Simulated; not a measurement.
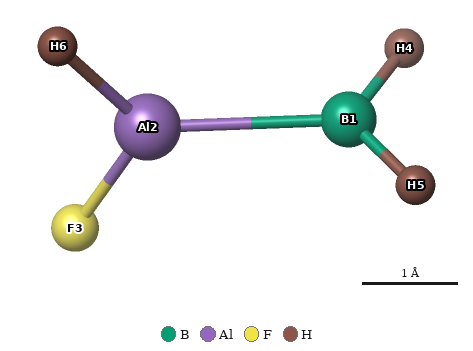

*The structure as given in the input (ball-and-stick view, seen at a tilt; atoms are numbered from 1 in the order of the input). Sticks mark near contacts.*

## Single-point calculation of AlBH3F

AlBH3F, computed with RHF-CCSD(T), frozen core/def2-TZVPP.

The geometry is a minimum found at another level. The geometry comes from this level: PBE0-D4/def2-TZVP.

The input
```yaml
crystal:
  periodic: [false, false, false]
  atoms:
    - {symbol: B, position_ang: [-0.815299, 0.422158, -0.660673]}
    - {symbol: Al, position_ang: [0.718738, -0.314991, 0.605106]}
    - {symbol: F, position_ang: [1.152101, -1.903690, 0.419904]}
    - {symbol: H, position_ang: [-1.974691, 0.384653, -0.358401]}
    - {symbol: H, position_ang: [-0.588001, 0.921589, -1.726471]}
    - {symbol: H, position_ang: [1.507153, 0.490281, 1.720525]}
basis:
  gaussian: {orbitals: def2-TZVPP}
correlation: {method: ccsd_t}
```

Command:
```bash
dft run in.yaml --threads 2 --pin off --events-out ev --progress --plain --max-ram 4352MiB
```

The program's output
```
Functional definition: HF
  name "HF"
  cite "Fock, Z. Phys. 61, 126 (1930) doi:10.1007/BF01340294"
  parent pbe
  exchange = exact_x
  correlation = 0
876 factors; integrals over basis functions are off by at most 8.4e-4 eV
mean field evaluation 1: about -10008.2868 eV, gradient 3.2e1 eV
mean field evaluation 2: about -10008.2882 eV, gradient 3.2e1 eV
mean field evaluation 4: about -10010.4590 eV, gradient 2.3e0 eV
mean field evaluation 8: about -10010.4892 eV, gradient 1.1e-1 eV
mean field evaluation 16: about -10010.4872 eV, gradient 3.5e-1 eV
mean field -10010.48941907 eV, -367.8787007972 hartree, gradient 2.6e-6 eV, S^2 0.000000; 0 other end points of the search recorded, 0 dependent functions left out
7 core orbitals not correlated: weight in the atoms' cores, before any rotation towards them, 1.000 or more for the frozen orbitals, at most 0.000 for the correlated occupied ones
reference -10010.48941907 eV, -367.8787007972 hartree; 8, 8 occupied and 131, 131 virtual orbitals, 876 factors
second order -11.60057118 eV of doubles, -0.00000000 eV of singles
cycle   1  -11.99824142 eV  change   -4.0e-1 eV  update   8.2e-2
cycle   2  -12.31221690 eV  change   -3.1e-1 eV  update   2.6e-2
cycle   3  -12.40039852 eV  change   -8.8e-2 eV  update   1.5e-2
cycle   4  -12.39216040 eV  change    8.2e-3 eV  update   3.4e-3
cycle   5  -12.39122136 eV  change    9.4e-4 eV  update   1.5e-3
cycle   6  -12.39198884 eV  change   -7.7e-4 eV  update   4.9e-4
cycle   7  -12.39183392 eV  change    1.5e-4 eV  update   1.9e-4
cycle   8  -12.39175246 eV  change    8.1e-5 eV  update   7.5e-5
cycle   9  -12.39178537 eV  change   -3.3e-5 eV  update   3.2e-5
cycle  10  -12.39180316 eV  change   -1.8e-5 eV  update   1.3e-5
```

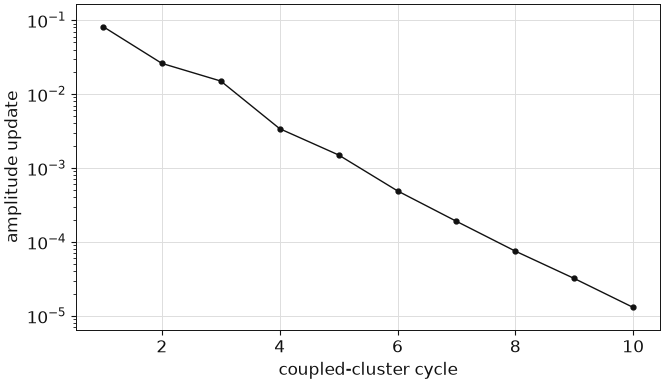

*Convergence of the coupled-cluster equations: amplitude update against the coupled-cluster cycle.*

The residual falls at every step.

```
perturbative correction -0.33508472 eV, -0.0123141362 hartree
Total energy: -10023.21630694 eV, -368.3464053001 hartree
```

Key numbers

```json
{"quantity": "outcome", "value": "converged"}
{"quantity": "total energy", "value": "−10023.2163 eV"}
{"quantity": "mean-field energy", "value": "−10010.4894 eV"}
{"quantity": "CCSD correlation", "value": "−12.3918 eV"}
{"quantity": "(T) correction", "value": "−0.3351 eV"}
{"quantity": "T1 diagnostic", "value": "0.012"}
{"quantity": "SCF solution under orbital rotations", "value": "stable"}
{"quantity": "hardware", "value": "2 threads of Intel Xeon, 11 GiB of memory available, shared host"}
{"quantity": "wall time", "value": "7.5 s (CPU time 14 s)"}
{"quantity": "peak memory", "value": "1 GiB"}
```
